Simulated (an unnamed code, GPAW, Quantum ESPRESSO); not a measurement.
# Bands by layer and vacuum level of bilayer T-MgBr2, part 6 of 7

How far below the vacuum do the levels of bilayer T-MgBr2 lie, and where along the normal do they sit?

unnamed code, Quantum ESPRESSO 7.5 and GPAW 26.7.0; DFT, PBEsol, plane-wave PAW, default files, scalar-relativistic (the session's first sound run).

So far. Step 4 (Bands by layer): The largest force component on a free atom is 0.046 eV/Å, a little over the usual target of 0.03 eV/Å.

### Step 9. GPAW, plane waves

This step: DFT, PBEsol, PAW datasets of GPAW, plane waves, scalar-relativistic (GPAW 26.7.0).

GPAW, with its own PAW datasets and plane waves, is a further check on the main run's cell.

run.py reads:

```python
import json
import numpy as np
from ase import Atoms
from ase.parallel import paropen
from gpaw import GPAW, PW, FermiDirac, Mixer, MixerDif, setup_paths

setup_paths.insert(0, '.')
atoms = Atoms(['Br', 'Mg', 'Br', 'Br', 'Mg', 'Br'],
              cell=[[3.81, 0.0, 0.0], [-1.905, 3.299557, 0.0], [0.0, 0.0, 24.39]],
              scaled_positions=[[0.333333, 0.666667, 0.685047], [-0.0, -0.0, 0.623559], [0.666667, 0.333333, 0.56234], [0.333333, 0.666667, 0.43766], [0.0, 0.0, 0.376441], [0.666667, 0.333333, 0.314953]],
              pbc=(True, True, True))
params = dict(mode=PW(420),
              xc='PBEsol',
              kpts={'size': (12, 12, 1), 'gamma': True},
              occupations=FermiDirac(0.02),
              nbands=-10,
              maxiter=200,
              txt='gs.txt',
              mixer=Mixer(0.05, 8, 80))
atoms.calc = calc = GPAW(**params)
atoms.get_potential_energy()
ef = calc.get_fermi_level()
nk, ns = len(calc.get_ibz_k_points()), calc.get_number_of_spins()
out = dict(free=atoms.get_potential_energy(force_consistent=True), ef=ef, nel=calc.get_number_of_electrons(), cell=atoms.cell[:], frac=atoms.get_scaled_positions(wrap=False),
           eig=[[calc.get_eigenvalues(k, s) for k in range(nk)] for s in range(ns)], forces=atoms.get_forces(apply_constraint=False))
out['v'] = calc.get_electrostatic_potential().mean(axis=(0, 1))
out['site_potential'] = calc.get_atomic_electrostatic_potentials()
dos = calc.dos(shift_fermi_level=False)
e = ef + np.arange(-30, 12, 0.05)
out['e'], out['dos'] = e - ef, dos.raw_dos(e, width=0.12)
kpts = [[0.333333, 0.333333, 0.0], [0.316667, 0.316667, 0.0], [0.3, 0.3, 0.0], [0.283333, 0.283333, 0.0], ..., [0.35, 0.3, 0.0]]  # list cut here
bands = calc.fixed_density(kpts=kpts, symmetry='off', txt='bands.txt', convergence={'bands': -2})
out['band_e'] = [[bands.get_eigenvalues(k, s) for k in range(len(kpts))] for s in range(ns)]
bands.write('bands.gpw', mode='all')
with paropen('out.json', 'w') as f:
    json.dump(out, f, default=lambda a: a.tolist())
```

Command:

```console
$ gpaw-setup -f PBEsol Br > setup.log
$ gpaw-setup -f PBEsol Mg > setup.log
$ OMP_NUM_THREADS=1 mpirun -n 8 gpaw python run.py > run.log
```

Numbers of over 12 decimals in the logs are rounded to 6 here.

Log:

```text
__  _  _
 | _ |_)|_||  |
 |__||  | ||/\| - 26.7.0

units:  Angstrom and eV
cores:  8
OpenMP: True

Versions:

Paths:

Git-hashes:

OMP_NUM_THREADS: 1

Environment variables:
  GPAW_CPUPY:          False
  GPAW_DEBUG:          False
  GPAW_MPI_BACKEND:    cgpaw
  GPAW_MPI_OPTIONS:    None
  GPAW_NO_C_EXTENSION: False
  GPAW_NO_GPU_MPI:     False
  GPAW_TRACE:          False
  GPAW_USE_GPUS:       False

Input parameters:
  mode=PW(ecut=420.0),
  kpts=MonkhorstPack(size=(12, 12, 1), gamma=True),
  maxiter=200,
  mixer=Pulay(name='pulay', nmaxold=8, beta=0.05, weight=80, sigma=0.015, g_ss=None),
  nbands=-10,
  occupations=Occupations(name='fermi-dirac', width=0.02, fixmagmom=False),
  xc=XC(name='PBEsol')

Diagonalizing LCAO Hamiltonian
Converting LCAO to pw mode

         Br

       Mg
             Br

         Br

       Mg

             Br

Atoms  # Å, Bohr magnetons
|   | symbol |         x |        y |         z |    initial magnetic moments |
|---|--------|-----------|----------|-----------|-----------------------------|
| 0 |     Br | -0.000002 | 2.199706 | 16.708296 | ( 0.0000,  0.0000,  0.0000) |
| 1 |     Mg |  0.000000 | 0.000000 | 15.208604 | ( 0.0000,  0.0000,  0.0000) |
| 2 |     Br |  1.905002 | 1.099851 | 13.715473 | ( 0.0000,  0.0000,  0.0000) |
| 3 |     Br | -0.000002 | 2.199706 | 10.674527 | ( 0.0000,  0.0000,  0.0000) |
| 4 |     Mg |  0.000000 | 0.000000 |  9.181396 | ( 0.0000,  0.0000,  0.0000) |
| 5 |     Br |  1.905002 | 1.099851 |  7.681704 | ( 0.0000,  0.0000,  0.0000) |

Unit cell  # Å
| periodic |         x |        y |         z |   lengths |     angles |
|----------|-----------|----------|-----------|-----------|------------|
|      yes |  3.810000 | 0.000000 |  0.000000 |  3.810000 |  90.000000 |
|      yes | -1.905000 | 3.299557 |  0.000000 |  3.810000 |  90.000000 |
|      yes |  0.000000 | 0.000000 | 24.390000 | 24.390000 | 119.999998 |

Number of symmetries: 2
Symmetry operations  # r_c * U_cc + t_c -> r_c
|   | kind |            matrix            |
|---|------|------------------------------|
| 0 |  E   |  1, 0, 0,  0, 1, 0,  0, 0, 1 |
| 1 |  i   | -1, 0, 0,  0,-1, 0,  0, 0,-1 |

BZ-sampling:
  Number of BZ points: 144
  Number of IBZ points: 74

  Monkhorst-Pack size: [12, 12, 1]
  Monkhorst-Pack shift: [0.041667, 0.041667, 0.0]

K-points  # in reciprocal-cell coordinates
|     |                                coordinates |     weight |
|-----|--------------------------------------------|------------|
|   0 | ( -0.00000000,  -0.00000000,   0.00000000) | 0.00694444 |
|   1 | ( -0.00000000,   0.08333333,   0.00000000) | 0.01388889 |
|   2 | ( -0.00000000,   0.16666667,   0.00000000) | 0.01388889 |
|   3 | ( -0.00000000,   0.25000000,   0.00000000) | 0.01388889 |
|   4 | ( -0.00000000,   0.33333333,   0.00000000) | 0.01388889 |
|   5 | ( -0.00000000,   0.41666667,   0.00000000) | 0.01388889 |
|   6 | ( -0.00000000,   0.50000000,   0.00000000) | 0.00694444 |
|   7 | (  0.08333333,  -0.41666667,   0.00000000) | 0.01388889 |
|   8 | (  0.08333333,  -0.33333333,   0.00000000) | 0.01388889 |
|   9 | (  0.08333333,  -0.25000000,   0.00000000) | 0.01388889 |
| ... |                                            |            |
|  73 | (  0.50000000,   0.50000000,   0.00000000) | 0.00694444 |

Plane wave coefficients: 6041
Cutoff: 420.0 eV

Spin-components: 1 (collinear spins)
Bands:           34
Projectors:      30
Spin-degeneracy: 2
Datatype:        complex128

  Storage: CPU
  Wave functions: 240_449_088 bytes (30_056_136 per core)
  Projectors: 176_800_800 bytes (22_100_100 per core)

Parallelization:
  kpt:    8
  domain: 1
  band:   1

Density:
  Valence electrons: 48.0
  Components: 1
  Grid points: [ 20  20 120]
  Charge: 0.0  # |e|

Potential:
  Grid points: [ 20  20 120]

species:
  Br:
    name:    Bromine
    Z:       35.0
    valence: 7
    core:    28
    charge:  0.0  # [|e|]
    compensation charges:
      type: gauss
      rc: 0.35  # [Å]
      lmax: 2
    cutoffs:
      filter: 1.98  # [Å]
      core: 2.38  # [Å]
    projectors
    | kind |    occ | energy [eV] | rcut [Å] |
    |------|--------|-------------|----------|
    |   4s |  2.000 |     -20.120 |    1.111 |
    |   4p |  5.000 |      -7.856 |    1.111 |
    |    s |        |       7.091 |    1.111 |
    |    p |        |      19.355 |    1.111 |
    |    d |        |       0.000 |    1.111 |

    Using partial waves for Br as LCAO basis

  Mg:
    name:    Magnesium
    Z:       12.0
    valence: 10
    core:    2
    charge:  0.0  # [|e|]
    compensation charges:
      type: gauss
      rc: 0.33  # [Å]
      lmax: 2
    cutoffs:
      filter: 1.86  # [Å]
      core: 0.54  # [Å]
    projectors
    | kind |    occ | energy [eV] | rcut [Å] |
    |------|--------|-------------|----------|
    |   2s |  2.000 |     -79.588 |    1.090 |
    |   3s |  2.000 |      -4.679 |    1.090 |
    |   2p |  6.000 |     -46.550 |    1.085 |
    |   3p |  0.000 |      -1.306 |    1.085 |
    |    d |        |       0.000 |    1.037 |

    Using partial waves for Mg as LCAO basis

Reference energy: -294296.796918  # eV

eigensolver:
  PPCG
  Converge bands: occupied
  niter=2

density mixing:
  Pulay-Mixer
  Linear mixing parameters: 0.05
  Old densities: 8
  Fourier metric: weight=80, sigma=0.015

occupation numbers:
  Fermi-Dirac:
    width: 0.0200  # eV

poisson solver:
  ecut: 3360.0  # eV

xc functional:
  name: PBEsol with 2 nearest neighbor stencil

convergence criteria:
- Maximum [total energy] change in last 3 cyles: 0.0005 eV / valence electron
- Maximum integral of absolute [dens]ity change: 0.0001 electrons / valence electron
- Maximum integral of absolute [eigenst]ate change: 4e-08 eV^2 / valence electron
maximum number of iterations: 200

SCF iterations
|iter     |      energy | eigst |  dens |
|---------|-------------|-------|-------|
|iter:   1|  -20.189623 | -0.27 |       |
|iter:   2|  -20.152750 | -1.77 | -1.35 |
|iter:   3|  -19.917586 | -1.86 | -1.38 |
|iter:   4|  -19.915346 | -2.40 | -1.68 |
|iter:   5|  -19.917693c| -2.47 | -1.81 |
|iter:   6|  -19.915134c| -3.01 | -2.27 |
|iter:   7|  -19.912918c| -3.83 | -2.58 |
|iter:   8|  -19.912911c| -4.52 | -3.15 |
|iter:   9|  -19.912915c| -5.05 | -3.27 |
|iter:  10|  -19.912896c| -5.19 | -3.26 |
|iter:  11|  -19.912897c| -5.63 | -3.55 |
|iter:  12|  -19.912898c| -6.06 | -4.10c|
|iter:  13|  -19.912898c| -6.41 | -4.31c|
|iter:  14|  -19.912898c| -6.79 | -5.00c|
|iter:  15|  -19.912898c| -7.12 | -5.10c|
|iter:  16|  -19.912898c| -7.38 | -5.27c|
|iter:  17|  -19.912898c| -7.64c| -5.76c|

Converged in 17 steps
Energy contributions relative to reference atoms: (reference = -294296.796918)

Energy contributions:
  Kinetic:          27.124343
  Coulomb:         -24.630241
  Zero:             -0.235890
  External:          0.000000
  Xc:              -22.171109
  Entropy:          -0.000000
  Spinorbit:         0.000000
  ----------------------------
  Free energy:     -19.912898
  Extrapolated:    -19.912898

dipole moment: (-5.467848, -9.470591, -0.000074)  # |e|*Ang

Fermi level: -0.655
Eigenvalues  # (at kpt = [-0.000, -0.000, 0.000])
| band index |      eig [eV] | occ [0-2] |
|------------|---------------|-----------|
|          0 |       -76.899 |     2.000 |
|        ... |               |           |
|         16 |        -3.426 |     2.000 |
|         17 |        -3.348 |     2.000 |
|         18 |        -3.348 |     2.000 |
|         19 |        -3.095 |     2.000 |
|         20 |        -3.067 |     2.000 |
|         21 |        -3.067 |     2.000 |
|         22 |        -3.008 |     2.000 |
|         23 |        -3.008 |     2.000 |
|         24 |         1.648 |     0.000 |
|         25 |         2.278 |     0.000 |
|         26 |         2.959 |     0.000 |
|         27 |         2.962 |     0.000 |
|         28 |         4.043 |     0.000 |
|         29 |         4.259 |     0.000 |
|         30 |         5.037 |     0.000 |
|         31 |         5.838 |     0.000 |
|        ... |               |           |
|         33 |         5.979 |     0.000 |

Gap: 4.656 eV
Transition (v -> c):
  (s=0, k=0, n=23, [-0.00, -0.00, 0.00]) -> (s=0, k=0, n=24, [-0.00, -0.00, 0.00])
No difference between direct/indirect transitions

Forces  # eV/Ang
|        x |        y |        z |
|----------|----------|----------|
|  0.00001 | -0.00001 |  0.05164 |  # Br   0
|  0.00000 | -0.00000 |  0.04331 |  # Mg   1
| -0.00001 |  0.00001 |  0.02922 |  # Br   2
|  0.00001 | -0.00001 | -0.02922 |  # Br   3
| -0.00000 |  0.00000 | -0.04331 |  # Mg   4
| -0.00001 |  0.00001 | -0.05164 |  # Br   5

```

Hardware: 8 MPI ranks of AMD EPYC 7B13 (Zen 3), shared host.

This step gave:

| Property | Result |
| --- | --- |
| free energy | -19.91 eV |
| Fermi energy | -0.6546 eV |
| gap on the k-mesh | 4.656 eV |
| ionisation potential, upper face | 7.341 eV |
| upper vacuum level less the lowest empty level (Kohn–Sham affinity) | 2.685 eV |
| ionisation potential, lower face | 7.341 eV |

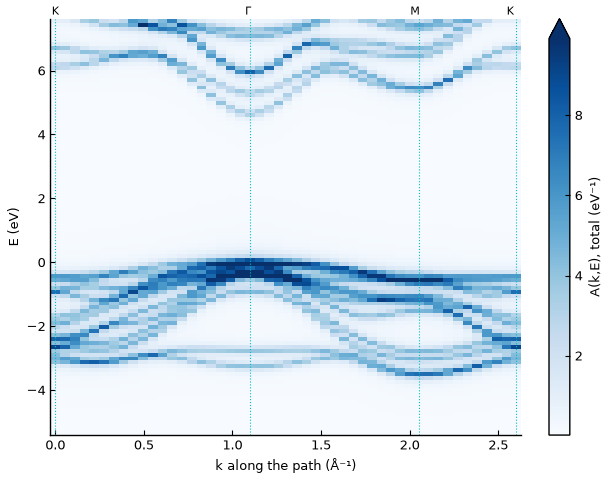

A(k,E), total over k along the path and E. Zero: valence-band maximum.

Peaks of A(k,E) at the labelled points: for each region the eleven nearest the zero at most, each over 6 % of that point's highest, and the highest may be left out; weight and spread sum the levels within three half widths or 0.3 eV, so near peaks share levels. Peaks of the spectral function, the first 40 of 90 rows:

| point | weight on | E (eV) | A (1/eV) | weight near the peak | rms spread of levels (eV) |
| --- | --- | --- | --- | --- | --- |
| K | total | -3.09 | 5.257 | 2 | 0.077 |
| K | total | -2.95 | 5.589 | 2 | 0.077 |
| K | total | -2.65 | 9.054 | 5 | 0.214 |
| K | total | -2.37 | 8.919 | 4 | 0.14 |
| K | total | -1.95 | 4.912 | 2 | 0.111 |
| K | total | -1.73 | 4.752 | 2 | 0.111 |
| K | total | -0.89 | 8.294 | 2 | 0 |
| K | total | -0.49 | 8.291 | 2 | 0 |
| K | total | 6.15 | 4.025 | 1 | 0 |
| K | total | 6.69 | 4.104 | 1 | 0 |
| K | top | -3.09 | 1.468 | 0.6 | 0.077 |
| K | top | -2.95 | 1.766 | 0.6 | 0.077 |
| K | top | -2.65 | 2.382 | 1.568 | 0.225 |
| K | top | -2.37 | 3.16 | 1.234 | 0.138 |
| K | top | -1.95 | 1.526 | 0.572 | 0.111 |
| K | top | -1.73 | 1.275 | 0.572 | 0.111 |
| K | top | -0.89 | 2.812 | 0.683 | 0 |
| K | top | -0.49 | 2.388 | 0.572 | 0 |
| K | top | 6.15 | 1.414 | 0.351 | 0 |
| K | top | 6.69 | 1.584 | 0.387 | 0 |
| K | middle | -3.09 | 2.321 | 0.799 | 0.076 |
| K | middle | -2.95 | 2.057 | 0.799 | 0.076 |
| K | middle | -2.65 | 4.291 | 1.864 | 0.193 |
| K | middle | -2.37 | 2.6 | 1.533 | 0.134 |
| K | middle | -1.95 | 1.861 | 0.856 | 0.111 |
| K | middle | -1.73 | 2.203 | 0.856 | 0.111 |
| K | middle | -0.89 | 2.67 | 0.633 | 0 |
| K | middle | -0.49 | 3.514 | 0.856 | 0 |
| K | middle | 6.15 | 1.197 | 0.299 | 0 |
| K | middle | 6.69 | 0.935 | 0.225 | 0 |
| Γ | total | -3.27 | 4.101 | 1 | 0 |
| Γ | total | -2.75 | 4.116 | 1 | 0 |
| Γ | total | -0.91 | 4.525 | 1 | 0 |
| Γ | total | -0.37 | 14.08 | 5 | 0.122 |
| Γ | total | -0.05 | 17.8 | 7 | 0.139 |
| Γ | total | 4.65 | 4.087 | 1 | 0 |
| Γ | total | 5.29 | 4.142 | 1 | 0 |
| Γ | total | 5.97 | 8.044 | 2 | 0.002 |
| Γ | total | 7.05 | 4.551 | 2 | 0.108 |
| Γ | total | 7.27 | 4.499 | 2 | 0.108 |

The planar mean, electrostatic potential oscillates, so the rows of the table below give means over windows of 2 Å about each position, cut where the curve ends. Its maxima inside the range that stand out by 2 % of the span (Å: eV): 8.5: -0.605, 9.9: -0.699, 12.2: 6.67, 14.5: -0.699, 15.9: -0.605. Its minima: 7.7: -10.2, 9.1: -4.06, 10.7: -10.3, 13.7: -10.3, 15.2: -4.06, 16.7: -10.2.

From the valence-band maximum. Planar mean, electrostatic potential against z; means over each step:

| z (Å) | planar mean, electrostatic potential (eV) |
| --- | --- |
| 0 | 7.34 |
| 2 | 7.34 |
| 4 | 7.34 |
| 6 | 6.54 |
| 8 | -4.05 |
| 10 | -4.58 |
| 12 | 4.32 |
| 14 | -4.02 |
| 16 | -4.49 |
| 18 | 4.83 |
| 20 | 7.34 |
| 22 | 7.34 |
| 24 | 7.34 |

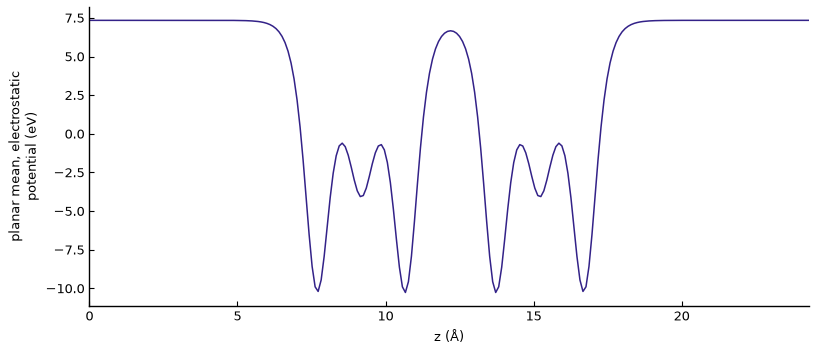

Planar mean, electrostatic potential, plotted against z.

The DOS has structure finer than the step of the table below, so its rows give means over 1 eV, whole bins alone (the curve runs from -15.1 to 7.95 eV). Peaks (eV: height): -12.9: 17.8, -3.0: 7.41, -0.5: 16.4, 6.2: 5.32, 7.7: 7.98.

Table of DOS by E, zero at the valence-band maximum; means over each step:

| E (eV) | DOS (states/eV/cell) |
| --- | --- |
| -14 | 0.738 |
| -13 | 7.26 |
| -12 | 2.5e-5 |
| -11 | 0 |
| -10 | 0 |
| -9 | 0 |
| -8 | 0 |
| -7 | 0 |
| -6 | 0 |
| -5 | 0 |
| -4 | 0.181 |
| -3 | 5.87 |
| -2 | 4.10 |
| -1 | 8.85 |
| 0 | 5.00 |
| 1 | 0 |
| 2 | 0 |
| 3 | 0 |
| 4 | 0.00108 |
| 5 | 0.350 |
| 6 | 3.60 |
| 7 | 4.10 |

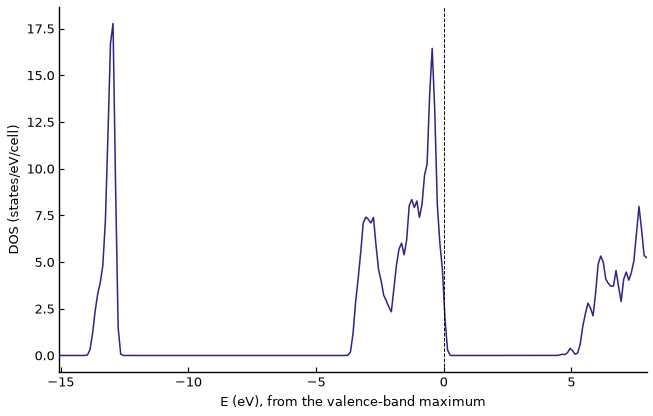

DOS against E.

Levels are drawn here with a half width of 0.08 eV, so heights of A(k,E) don't compare between steps with other widths.

(Part 6 of 7 ends here.)

[Logs are printed without paths, hosts, clocks, repeated set-up lines and the standing remarks that a program may print on its own settings, such as how far it seeks lower states.]

[Hosts, paths, dates, database ids (printed as entryN), source tags and the programs' standing remarks are cut or masked in the printed files.]

[Maps of the electrostatic potential energy from the unnamed code leave out the sawtooth potential of an applied field or a dipole correction, so their vacuum need not be flat; work functions include it.]
